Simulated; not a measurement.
System: CdTe (F-43m).

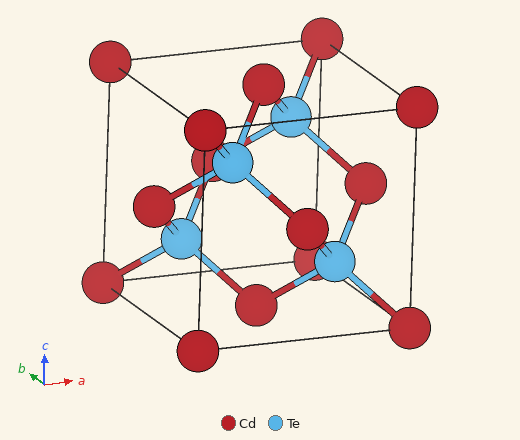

The structure (cadmium red, tellurium blue). Bonds to atoms that aren't drawn are left out. Some periodic images of atoms are drawn too.

```
Cd Te
1.0
     0.00000    3.24000    3.24000
     3.24000    0.00000    3.24000
     3.24000    3.24000    0.00000
Cd Te
1 1
Direct
  0.00000 0.00000 0.00000
  0.25000 0.25000 0.25000
```

The cell and positions come from the Crystallography Open Database and are kept as given unless a step says otherwise. Spin-orbit coupling is left out unless a run names it.

Gaps computed with an electronic-structure code without a self-energy: PBE 0.77 eV, PBE+SOC 0.50 eV, HSE06 1.65 eV and HSE06+SOC 1.35 eV.

What gap should G0W0 on PBE give (6×6×6 mesh, 1831 empty bands, screening to 520 eV, hard PAW files)?

About 1.54 eV: on its mesh the run moves the gap from 0.77 eV by +0.77 eV. Among the scalar-relativistic levels given, HSE06 is nearest (+0.11 eV). Spin-orbit coupling is not in that value; its −0.27 eV at the PBE level would bring it to about 1.27 eV. Bands and cutoff are finite, so the gap is not at the basis limit. The miss can reach some tenths of an eV and take either sign; the mesh is an error of its own. The many-body steps are scalar-relativistic: spin-orbit coupling is not in them.

Wall times in the study that this comes from, which may hold more runs than are used here (CdTe, 2 atoms), all on 1 × NVIDIA H100 80GB HBM3 (shared by up to 6 runs) with 3 threads of AMD EPYC 7R13 (Zen 3), shared host:

| run | level | k-mesh | cutoff | empty bands | screening cutoff | frequencies | wall time |
| --- | --- | --- | --- | --- | --- | --- | --- |
| SCF and bands | PBE | 6×6×6 | 420 eV | – | – | – | 10 s |
| G0W0 | PBE | 6×6×6 | 640 eV | 1831 | 520 eV | contour deformation | 8.5 min |
| SCF and bands | HSE06 | 4×4×4 | 420 eV | – | – | – | 8.7 s |
| SCF and bands | PBE, spin-orbit | 6×6×6 | 420 eV | – | – | – | 5.7 s |
| SCF and bands | HSE06, spin-orbit | 4×4×4 | 420 eV | – | – | – | 23 s |

[Paths, hosts, dates, memory and timing lines, banners, echoed tables and standing remarks are left out of the program output.]

[Logs are printed without paths, hosts, clocks, repeated set-up lines and the standing remarks that a program may print on its own settings, such as how far it seeks lower states.]

[Runs of the session that timed out or met a known fault of the program may be left out.]

[Cells called generated may have been cut or substituted from an entry of the Crystallography Open Database or the Materials Project.]

[Hosts, paths, dates, database ids (printed as entryN), source tags and the programs' standing remarks are cut or masked in the printed files.]
